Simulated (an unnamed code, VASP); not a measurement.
# ZnS in two plane-wave programs, part 2 of 2

Wanted: the spread between two codes on one cell, functional and k mesh.  The cell comes out of the VASP series on this material, whose earlier steps may have relaxed, scaled or displaced it; both programs get it as it stands.

VASP 6.6.1 and the unnamed code.

So far: The starting structure; VASP: zone-centre phonons, PBEsol.

**3. The unnamed code: zone-centre phonons, PBEsol**

Level of this step: the unnamed code beside VASP: Kohn-Sham DFT, plane waves, PBEsol (unnamed code).

The unnamed code runs on its default PAW (the set named soft_2) files.

The same cell, functional and mesh now go to the unnamed code, which takes its cutoff from its data sets.

File input.yaml:

```yaml
crystal:
  lattice:
    - [0.0, 2.702, 2.702]
    - [2.702, 0.0, 2.702]
    - [2.702, 2.702, 0.0]
  atoms:
    - { symbol: Zn, position: [0.75, 0.75, 0.75] }
    - { symbol: S, position: [0.0, 0.0, 0.0] }
hamiltonian:
  xc: pbesol
  pseudopotentials: { kind: paw }
kpoints:
  mp_grid: { grid: [12, 12, 12] }
scf:
  occupations: { method: fixed }
phonons:
  method: dfpt
  qpoints: [[0, 0, 0]]
  dielectric: true
  rigid_motions: translations
```

Started as:

```
$ dft run input.yaml --threads 4 --pin off --max-ram 9216MiB --backend cpu --events-out ev --progress --plain --runs-dir out
```

Numbers of over 12 decimals in the logs are rounded to 6 here.

Output:

```text
Engine: dft, aarch64-unknown-linux-gnu
Pseudopotentials: kind: paw
Pseudopotential: Zn, paw, valence charge 12, recommended cutoff 420 eV (normal), Zn.paw
Pseudopotential: S, paw, valence charge 6, recommended cutoff 420 eV (normal), S.paw
Functional definition: PBEsol
  exchange = pbesol_x
  correlation = pbesol_c
Crystal: 2 atoms, lattice volume = 39.454 Å³
Basis set: ecut = 420 eV, 749 PW (Γ), exchange–correlation on 54×54×54 points (8 copies of the dense FFT grid, shifted against one another)
Bands: 13, of which v1, the nominal top of the filled ones, is band 9 counted from 1 (8 counted from 0)
Symmetry: 24 space group operations
k-points: 280 of 1728 (irreducible under 4 space group operations, time reversal used)
Non-local potential: Zn, projectors of the file, l = 0: 2, l = 1: 2, l = 2: 3, l = 3: 1
Non-local potential: S, projectors of the file, l = 0: 2, l = 1: 2, l = 2: 2
PAW form: soft (Blöchl's): semilocal exchange-correlation on the pseudo side does not see the compensation charge
PAW frozen core: Zn, regenerated for the run's functional, and the local potential with it (the file was generated under x = pbe(κ = 0.804, μ = 0.219515), c = pbe(β = 0.066725))
PAW frozen core: S, regenerated for the run's functional, and the local potential with it (the file was generated under x = pbe(κ = 0.804, μ = 0.219515), c = pbe(β = 0.066725))
PAW one-centre angular grid: Zn, 590 points (default); XC on 64 Gauss nodes
PAW one-centre angular grid: S, 110 points (default); XC on 64 Gauss nodes
Initial density: superposition of atomic densities (neutral atoms: chi_scale 0, normalization atom), corrected by the library's trained network
Initial wavefunctions: pseudopotential atomic-orbital guess
Functional: x = pbesol(κ = 0.804, μ = 0.123457), c = pbesol(β = 0.046)
SCF iter   1: F=—  HF=-4167.438537 eV  |F-HF|=—  |Δ(HF+E_count)|=         —  Δρ=5.50e-3  dr2=1.43e-2  ethr=1.77e-3  ⟨swp⟩=4.9  Hψ=19183  notcnv=0  defer=542
preconditioner: auto → none  [insulator: Δε(μ)=1.917 eV  Ē_g=12.093 eV  n_scr=14 (ndim 8)  ℏωp=25.1 eV  f_vac=0.026  ε∞_Penn≈5.3]
SCF iter   2: F=—  HF=-4167.433974 eV  |F-HF|=—  |Δ(HF+E_count)|=   4.56e-3  Δρ=9.02e-4  dr2=1.62e-4  ethr=7.96e-5  ⟨swp⟩=3.0  Hψ=8970  notcnv=0  defer=552
SCF iter   3: F=—  HF=-4167.433999 eV  |F-HF|=—  |Δ(HF+E_count)|=   2.48e-5  Δρ=7.05e-4  dr2=1.08e-4  ethr=9.01e-7  ⟨swp⟩=2.0  Hψ=6430  notcnv=0  defer=552
SCF iter   4: F=—  HF=-4167.434017 eV  |F-HF|=—  |Δ(HF+E_count)|=   1.79e-5  Δρ=2.77e-4  dr2=2.47e-5  ethr=5.99e-7  ⟨swp⟩=2.0  Hψ=6174  notcnv=0  defer=373
SCF iter   5: F=—  HF=-4167.434009 eV  |F-HF|=—  |Δ(HF+E_count)|=   8.34e-6  Δρ=2.37e-5  dr2=1.07e-7  ethr=1.37e-7  ⟨swp⟩=2.0  Hψ=5880  notcnv=0
SCF iter   6: F=—  HF=-4167.434009 eV  |F-HF|=—  |Δ(HF+E_count)|=   9.90e-8  Δρ=4.48e-6  dr2=4.65e-9  ethr=5.93e-10  ⟨swp⟩=2.0  Hψ=5972  notcnv=0
SCF iter   7: F=-4167.434009 eV  HF=-4167.434009 eV  |F-HF|=3.64e-11  |Δ(HF+E_count)|=   4.29e-9  Δρ=2.42e-7  dr2=1.27e-11  ethr=1.00e-12  ⟨swp⟩=6.0  Hψ=24095  notcnv=0
SCF 1 converged in 7 iterations: F = -4167.434009 eV  dr2 = 1.27e-11
  greatest PAW one-centre occupation: 0.983 electrons in one spin orbital (limit 2), on the Zn atom at site 0 (counted from 0), in its partial waves of l = 2
NSCF: frozen V_eff on 1 k-points
DFPT response loops at Γ: preconditioner auto → none (the input reference at scf.mixing.eps_inf says where Resta's filter doesn't serve); β = 0.50; Broyden in place of MSR1
── the response to a field inside a basis, on 12×12×12 k-points: an SCF that follows is theirs, and a resumed run solves both again ──
Bands: 10, of which v1, the nominal top of the filled ones, is band 9 counted from 1 (8 counted from 0)
k-points: 182 of 1728 (irreducible under 6 space group operations, time reversal used)
Initial density: handed on by an earlier stage of this run
Initial wavefunctions: pseudopotential atomic-orbital guess (no wavefunctions were taken with the density)
Eigensolver: Dense (182 Hₖ)
SCF iter   1: F=—  HF=-4167.433644 eV  |F-HF|=—  |Δ(HF+E_count)|=         —  Δρ=1.87e-4  dr2=4.55e-6  ethr=1.00e-1
preconditioner: auto → none  [insulator: Δε(μ)=2.141 eV  Ē_g=9.798 eV  n_scr=14 (ndim 8)  ℏωp=25.1 eV  f_vac=0.020  ε∞_Penn≈7.6]
SCF iter   2: F=—  HF=-4167.433642 eV  |F-HF|=—  |Δ(HF+E_count)|=   1.85e-6  Δρ=2.26e-4  dr2=9.34e-6  ethr=2.53e-8
SCF iter   3: F=—  HF=-4167.433643 eV  |F-HF|=—  |Δ(HF+E_count)|=   1.13e-6  Δρ=8.02e-5  dr2=2.08e-6  ethr=2.53e-8
SCF iter   4: F=-4167.433641 eV  HF=-4167.433641 eV  |F-HF|=1.13e-8  |Δ(HF+E_count)|=   1.71e-6  Δρ=9.89e-6  dr2=2.47e-8  ethr=1.16e-8
SCF 1 converged in 4 iterations: F = -4167.433641 eV  dr2 = 2.47e-8
DFPT response loops at Γ: mixed as the last ones told, above
SCF converged after 7 iterations
Free energy (F): -4167.434009 eV
Harris-Foulkes:  -4167.434009 eV  (|F-HF|=3.64e-11)
Internal energy: -4167.434009 eV  (E = F + TS)
E sigma→0 (E₀):  -4167.434009 eV
Fermi energy:    5.686282 eV
--- Per-component energies (eV) ---
  E_band       = 2.692283
  E_kinetic    = 237.919886
  E_local      = -2041.720219  (includes V_loc(G=0)·N_el)
  E_nonlocal   = 644.075381
  E_hartree    = 851.839799
  E_xc         = -231.710269
  E_vxc        = -139.788471  (∫ρ·V_xc dr)
  E_paw        = -2375.318238  (= ΣΔE_a)
  E_vpaw       = -401.473592  (= ΣTr[D̂ρ^β])
  E_aug_tail   = -0.000360  (compensation charges beyond the density's cutoff)
  E_ewald      = -1253.379294
  E_core_change = 0.859304  (= ΣΔE_core)
  E_smearing   = -0.000000  (= −TS)
  E_closure    = -0.000000  (closes the sum)
  Σ components = -4167.434009   (vs F -4167.434009, Δ=0.00e0)
--- Band table (eV; the first three rows and the last of 280) ---
  k-point 0: bands = [... 5 lower, -0.1883, 5.6863, 5.6863, 5.6863, 7.6586, 11.9603, 11.9603, 11.9603]
  k-point 1: bands = [... 5 lower, -0.1893, 5.0781, 5.6165, 5.6165, 8.1429, 11.8806, 12.0826, 12.0826]
  k-point 2: bands = [... 5 lower, -0.1904, 3.9682, 5.4366, 5.4366, 8.7916, 11.9276, 12.3629, 12.3629]
  k-point 279: bands = [... 5 lower, 0.2157, 1.0495, 2.8868, 2.9289, 11.2373, 11.6621, 13.4125, 13.7232]
--- Phonons (Γ-DFPT): 2 representative perturbations + reference, on 280 of 1728 k-points (Σ response iterations 6) ---
  k mesh reduced under 4 symmetry operations, with k and −k counted as one. Each operation leaves every solved perturbation unchanged. A smaller set is not considered because the run solves the response to a homogeneous field
  ASR residual: 1.837e-4 → 0.000e0 eV/Å²; symmetrization residual: 1.081e-6 eV/Å²
  ASR residual per site (eV/Å²): 5.09e-5 1.84e-4
  Γ frequencies (cm⁻¹): 0.00 0.00 0.00 265.95 265.95 265.95
  ε∞ (high-frequency dielectric tensor):
        6.108728    -0.000000     0.000000
       -0.000000     6.108728     0.000000
        0.000000     0.000000     6.108728
  ε⁰ (static dielectric tensor: ions relaxed, cell fixed):
        9.334226    -0.000000    -0.000000
       -0.000000     9.334226    -0.000000
       -0.000000    -0.000000     9.334226
  ε⁰ − ε∞ (ionic part):
        3.225498    -0.000000    -0.000000
       -0.000000     3.225498    -0.000000
       -0.000000    -0.000000     3.225498
  softest optical mode at Γ: 265.95 cm⁻¹; the repairs (sum rule, projections) moved no ω² at Γ by more than (1.27 cm⁻¹)²
  Born effective charges Z* (e; rows j = field, columns β = displacement):
    site 0:
         1.98364   -0.00000   -0.00000
        -0.00000    1.98364    0.00000
        -0.00000    0.00000    1.98364
    site 1:
        -1.98364    0.00000    0.00000
         0.00000   -1.98364   -0.00000
         0.00000   -0.00000   -1.98364
  Z* charge neutrality: 2.105e-4 e pre-enforcement
  solved inside a basis spanned on kpoints, on 12×12×12 k-points, its susceptibility summed on 16×16×16: ε∞ is read to err by 1.6e-2, Z* by 1.3e-2 e (field_mesh: kpoints solves on kpoints); Z* is corrected for what the basis lacks
  optical modes at Γ without the LO–TO term, one row a degenerate level:
      ω (cm⁻¹)  modes    IR ((D/Å)²/amu)
        265.95      3            12.6601
  optical modes at Γ + LO–TO along q̂ = [1.0000, 0.0000, 0.0000]:
      ω (cm⁻¹)  modes    IR ((D/Å)²/amu)
        265.95      2             8.4401
        328.75      1             4.2200
  optical modes at Γ + LO–TO along q̂ = [0.0000, 1.0000, 0.0000]:
      ω (cm⁻¹)  modes    IR ((D/Å)²/amu)
        265.95      2             8.4401
        328.75      1             4.2200
  optical modes at Γ + LO–TO along q̂ = [0.0000, 0.0000, 1.0000]:
      ω (cm⁻¹)  modes    IR ((D/Å)²/amu)
        265.95      2             8.4401
        328.75      1             4.2200
--- Phonons (arbitrary-q DFPT): 1 explicit q-point ---
  q = [0, 0, 0] (of the zone-centre solve; hermiticity 3.86e-7, symmetrization 1.90e-13): 0.00 0.00 0.00 265.95 265.95 265.95
  sum rule: each row above includes the acoustic sum rule's correction from the zone centre's row sums; it moved no ω² by more than (1.25 cm⁻¹)²
```

The job ended after 34 s (4 threads of Arm Neoverse V2, shared host; peak memory 0.78 GiB; 2.1 min of CPU time).

**4. Side by side**

Known differences besides the PAW data sets themselves: the cutoff is 420 eV in the unnamed code and 400 eV in VASP; the unnamed code makes its cores anew for this functional, VASP keeps those of its PBE data sets; VASP leaves aspherical gradient terms in its spheres out (LASPH is not set), the unnamed code keeps them. Total energies have different zeros and are not compared.

The two programs side by side:

```tsv
quantity	unnamed code	VASP	difference
ε∞ xx	6.11	6.08	+0.48 %
ε∞ yy	6.11	6.08	+0.48 %
ε∞ zz	6.11	6.08	+0.48 %
Born charge of Zn1 (mean of the diagonal) (e)	1.98	1.99	-0.01
Born charge of S2 (mean of the diagonal) (e)	-1.98	-1.99	+0.01
mode 4 to 6 (cm⁻¹)	265.9	267.1	-0.44 %
```

**5. Looking for the cause**

An all-electron run, which needs no data sets, serves as referee.

```tsv
run	difference in mode 4 to 6 (%)
as above	-0.44
The unnamed code's all-electron LAPW method	-0.47
```

The further unnamed-code run took 72 s on 4 threads of Arm Neoverse V2, shared host.

**6. VASP: band structure, HSE06**

Levels along a path test the potential and the projectors away from the mesh points.

File INCAR:

```
SYSTEM = ZnS
PREC = Accurate
ENCUT = 400
EDIFF = 1E-06
NELM = 100
ISMEAR = 0
SIGMA = 0.02
LREAL = .FALSE.
ALGO = Normal
LHFCALC = .TRUE.
AEXX = 0.25
GGA = PE
HFSCREEN = 0.2
LASPH = .TRUE.
NBANDS = 15
PRECFOCK = Fast
LORBIT = 11
LWAVE = .FALSE.
LCHARG = .FALSE.
KPAR = 4
ISIF = 2
```

File POSCAR:

```
ZnS
1.0
    0.0000000000      2.7020000000      2.7020000000
    2.7020000000      0.0000000000      2.7020000000
    2.7020000000      2.7020000000      0.0000000000
Zn S
1 1
Direct
    0.7500000000      0.7500000000      0.7500000000
    0.0000000000      0.0000000000      0.0000000000
```

File KPOINTS:

```
Automatic mesh
0
Gamma
6 6 6
0 0 0
```

File KPOINTS_OPT:

```
Line mode
8
Line-mode
Reciprocal
  0.00000000   0.00000000   0.00000000 GAMMA
  0.50000000   0.00000000   0.50000000 X

  0.50000000   0.00000000   0.50000000 X
  0.50000000   0.25000000   0.75000000 W

  0.50000000   0.25000000   0.75000000 W
  0.37500000   0.37500000   0.75000000 K

  0.37500000   0.37500000   0.75000000 K
  0.00000000   0.00000000   0.00000000 GAMMA

  0.00000000   0.00000000   0.00000000 GAMMA
  0.50000000   0.50000000   0.50000000 L

  0.50000000   0.50000000   0.50000000 L
  0.62500000   0.25000000   0.62500000 U

  0.62500000   0.25000000   0.62500000 U
  0.50000000   0.25000000   0.75000000 W

  0.50000000   0.25000000   0.75000000 W
  0.50000000   0.50000000   0.50000000 L

  0.50000000   0.50000000   0.50000000 L
  0.37500000   0.37500000   0.75000000 K

  0.62500000   0.25000000   0.62500000 U
  0.50000000   0.00000000   0.50000000 X
```

Potentials, in the order of the species: Zn and S (PBE family, release 64).

Started as:

```
$ mpirun -np 4 vasp_std
```

Output:

```text
[banner, memory and clock lines left out]
running    4 mpi-ranks, on    1 nodes
[...]
LDA part: xc-table for (Slater+PW92), standard interpolation
 found WAVECAR, reading the header
 POSCAR, INCAR and KPOINTS ok, starting setup
[...]
reading WAVECAR
 the WAVECAR file was read successfully
 initial charge from wavefunction
 entering main loop
       N       E                     dE             d eps       ncg     rms          rms(c)
DAV:   1    -0.841107886879E+01   -0.84111E+01   -0.53009E-01   640   0.269E+01    0.176E+00
DAV:   2    -0.838798504915E+01    0.23094E-01   -0.18573E-01   579   0.921E+00    0.731E-01
DAV:   3    -0.838915670875E+01   -0.11717E-02   -0.18956E-02   620   0.232E+00    0.499E-01
DAV:   4    -0.838913838089E+01    0.18328E-04   -0.18740E-03   578   0.527E-01    0.297E-01
[...]
DAV:   8    -0.838907083499E+01    0.30784E-05   -0.97390E-07   436   0.810E-03    0.285E-02
DAV:   9    -0.838906939745E+01    0.14375E-05   -0.43471E-07   317   0.564E-03    0.142E-02
DAV:  10    -0.838906879518E+01    0.60226E-06   -0.13901E-07   289   0.371E-03
   1 F= -.83890688E+01 E0= -.83890688E+01  d E =-.133226E-20
 Start KPOINTS_OPT (optional k-point list driver)
k-point batch [1-16\80]
       N       E                     dE             ncg
DAV:   1     0.123834186422E+03   -0.71690E+04      480
DAV:   2    -0.137744388728E+04   -0.15013E+04      536
DAV:   3    -0.147710785743E+04   -0.99664E+02      578
DAV:   4    -0.147881726792E+04   -0.17094E+01      641
DAV:   5    -0.147883481741E+04   -0.17549E-01      655
DAV:   6    -0.147883506331E+04   -0.24590E-03      634
DAV:   7    -0.147883506824E+04   -0.49279E-05      595
DAV:   8    -0.147883506840E+04   -0.16123E-06      506
[...]
k-point batch [65-80\80]
       N       E                     dE             ncg
DAV:   1     0.126284661008E+03   -0.89182E+04      480
DAV:   2    -0.141800709999E+04   -0.15443E+04      557
DAV:   3    -0.151570113419E+04   -0.97694E+02      571
DAV:   4    -0.151728253438E+04   -0.15814E+01      641
DAV:   5    -0.151729819321E+04   -0.15659E-01      634
DAV:   6    -0.151729842687E+04   -0.23365E-03      634
DAV:   7    -0.151729843130E+04   -0.44341E-05      557
DAV:   8    -0.151729843150E+04   -0.19872E-06      478
```

Parts of OUTCAR (step 6):

```text
  Total        0.1480207      0.1480207      0.1480207     -0.0000000      0.0000000     -0.0000000
  in kB        6.0110039      6.0110039      6.0110039     -0.0000000      0.0000000     -0.0000000
  external PRESSURE =       6.0110039 kB  Pullay stress =       0.0000000 kB

 POSITION                                       TOTAL-FORCE (eV/Angst)
 -----------------------------------------------------------------------------------
      4.05300      4.05300      4.05300         0.000000      0.000000     -0.000000
      0.00000      0.00000      0.00000        -0.000000     -0.000000      0.000000
 -----------------------------------------------------------------------------------
    total drift:                                0.000090      0.000039      0.000039

  FREE ENERGIE OF THE ION-ELECTRON SYSTEM (eV)
  ---------------------------------------------------
  free  energy   TOTEN  =        -8.3890687952 eV

  energy  without entropy=       -8.3890687952  energy(sigma->0) =       -8.38906880

[... 1 part as in an earlier step ...]

[... 2 further parts left out ...]
[key lines of the parts left out:]
E-fermi :   1.4984
```

The run ends at a pressure of 0.60 GPa.

**7. The unnamed code: band structure, HSE06**

The same cell, functional, mesh and smearing now go to the unnamed code, which takes its cutoff from its data sets.

The cell comes out of the VASP series on this material, whose earlier steps may have relaxed, scaled or displaced it; both programs get it as it stands.

File input.yaml:

```yaml
crystal:
  lattice:
    - [0.0, 2.702, 2.702]
    - [2.702, 0.0, 2.702]
    - [2.702, 2.702, 0.0]
  atoms:
    - { symbol: Zn, position: [0.75, 0.75, 0.75] }
    - { symbol: S, position: [0.0, 0.0, 0.0] }
hamiltonian:
  xc: { exchange: pbe, correlation: pbe, exx: { coeff: 0.25, omega: 0.2 } }
  pseudopotentials: { kind: paw }
kpoints:
  mp_grid: { grid: [6, 6, 6] }
  band_path:
    path:
      - [0.0, 0.0, 0.0]
      - [0.5, 0.0, 0.5]
      - [0.5, 0.21429, 0.71429]
      - [0.41071, 0.33929, 0.75]
      - [0.16071, 0.16071, 0.32143]
      - [0.21429, 0.21429, 0.21429]
      - [0.55357, 0.39286, 0.55357]
      - [0.58929, 0.25, 0.66071]
      - [0.5, 0.28571, 0.71429]
      - [0.5, 0.5, 0.5]
      - [0.375, 0.375, 0.75]
      - [0.5, 0.0, 0.5]
    npoints: 1
scf:
  occupations: { method: gaussian, width: 0.02 }
  n_extra_bands: 7
output:
  forces: true
  stress: true
  eigenvalues: true
```

Started as:

```
$ dft run input.yaml --threads 4 --pin off --max-ram 9216MiB --backend cpu --events-out ev --progress --plain --runs-dir out
```

Output:

```text
[...]
--- Band table (eV; the first three rows and the last of 16) ---
  k-point 0: bands = [... 5 lower, -2.4247, 5.0414, 5.0414, 5.0414, 8.3972, 12.7509, 12.7509, 12.7509, ... 3 higher]
  k-point 1: bands = [... 5 lower, -2.4266, 3.2796, 4.7836, 4.7836, 9.5239, 12.7117, 13.1778, 13.1778, ... 3 higher]
  k-point 2: bands = [... 5 lower, -2.4157, 0.7939, 4.3322, 4.3322, 9.7626, 13.3958, 13.3958, 14.2458, ... 3 higher]
  k-point 15: bands = [... 5 lower, -2.0221, 0.1710, 2.2246, 2.3066, 10.9575, 11.7581, 15.4559, 15.4793, ... 3 higher]
[key lines of the parts left out:]
Free energy (F): -4223.404847 eV
Fermi energy:    6.719345 eV
P = ⅓ Tr σ = 0.9094 GPa (9.094 kbar)
```

It took 34 s on 4 threads; peak memory 1.1 GiB; 2 min of CPU time.

**8. Side by side**

What differs besides the data sets and the points named for the pairs above, as far as they apply: exact exchange at q = 0 is treated differently, which shows on coarse meshes; VASP keeps PBE cores, the unnamed code makes them for the functional; VASP takes a coarser grid for exact exchange (PRECFOCK = Fast). Total energies have different zeros and are not compared.

Compared:

```tsv
quantity	unnamed code	VASP	difference
pressure (GPa)	0.91	0.60	+0.31
gap over the path points (eV)	3.356	3.344	+0.012
```

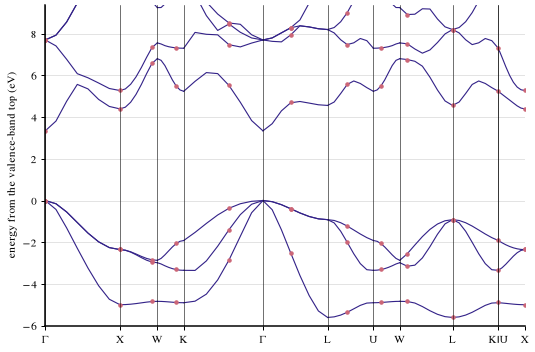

Bands from VASP (lines) and levels from the unnamed code (dots). Dots without a line are higher empty bands that the VASP plot leaves out.

Levels at points of the path, from each program's valence-band top (eV; 4 filled, then empty):

```tsv
k (reciprocal lattice)	unnamed code	VASP
0.000 0.000 0.000	-7.47 0.00 0.00 0.00 3.36 7.71 7.71	-7.40 0.00 0.00 0.00 3.34 7.70 7.70
0.500 0.000 0.500	-7.19 -4.99 -2.34 -2.34 4.40 5.29 12.56	-7.13 -4.99 -2.35 -2.35 4.39 5.28 12.57
0.500 0.214 0.714	-7.03 -4.83 -2.94 -2.83 6.58 7.35 9.53	-6.97 -4.84 -2.95 -2.84 6.58 7.34 9.54
0.411 0.339 0.750	-7.07 -4.88 -3.30 -2.06 5.50 7.33 10.38	-7.00 -4.89 -3.31 -2.06 5.49 7.32 10.39
0.161 0.161 0.321	-7.45 -2.85 -1.39 -0.37 5.53 7.47 8.47	-7.38 -2.85 -1.40 -0.37 5.52 7.47 8.47
0.214 0.214 0.214	-7.47 -2.50 -0.39 -0.39 4.70 7.94 8.29	-7.41 -2.51 -0.39 -0.39 4.69 7.94 8.28
0.554 0.393 0.554	-7.18 -5.34 -2.00 -1.22 5.58 7.48 9.00	-7.12 -5.36 -2.00 -1.22 5.57 7.48 9.01
0.589 0.250 0.661	-7.07 -4.88 -3.30 -2.06 5.50 7.33 10.38	-7.00 -4.89 -3.31 -2.06 5.49 7.32 10.39
0.500 0.286 0.714	-7.04 -4.83 -3.14 -2.54 6.76 7.53 8.91	-6.98 -4.84 -3.15 -2.55 6.76 7.51 8.92
0.500 0.500 0.500	-7.23 -5.59 -0.91 -0.91 4.58 8.20 8.20	-7.17 -5.61 -0.92 -0.92 4.56 8.20 8.20
```

Among the levels compared (up to four filled and three empty ones at each point), filled levels agree within 62 meV and empty ones within 24 meV. The unnamed code's pressure holds a Pulay correction of 0.11 GPa; VASP's holds none.

**9. Outcome**

| Quantity | Value |
| --- | --- |
| difference in mode 4 to 6 (zone-centre phonons, PBEsol) | -0.44 % |
| difference in gap over the path points (band structure, HSE06) | 0.012 eV |

**Reading.** The difference in gap over the path points is 0.012 eV (band structure, HSE06), within the 0.08 eV picked in this series as the mark of a large difference. For zone-centre phonons, PBEsol: no further run halves the difference in mode 4 to 6; only the unnamed code's side was varied. The all-electron run, which needs no data set, lies 0.47 % from VASP and 0.026 % from the unnamed code's PAW result, so it sides with the unnamed code. How closely two codes agree says nothing of how well the functional describes the real material.

[Lines on the potential files, build, host, timing and source positions are cut from VASP's logs without a mark.]

[Logs are printed without paths, hosts, clocks, repeated set-up lines and the standing remarks that a program may print on its own settings, such as how far it seeks lower states.]

[Hosts, paths, dates, database ids (printed as entryN), source tags and the programs' standing remarks are cut or masked in the printed files.]
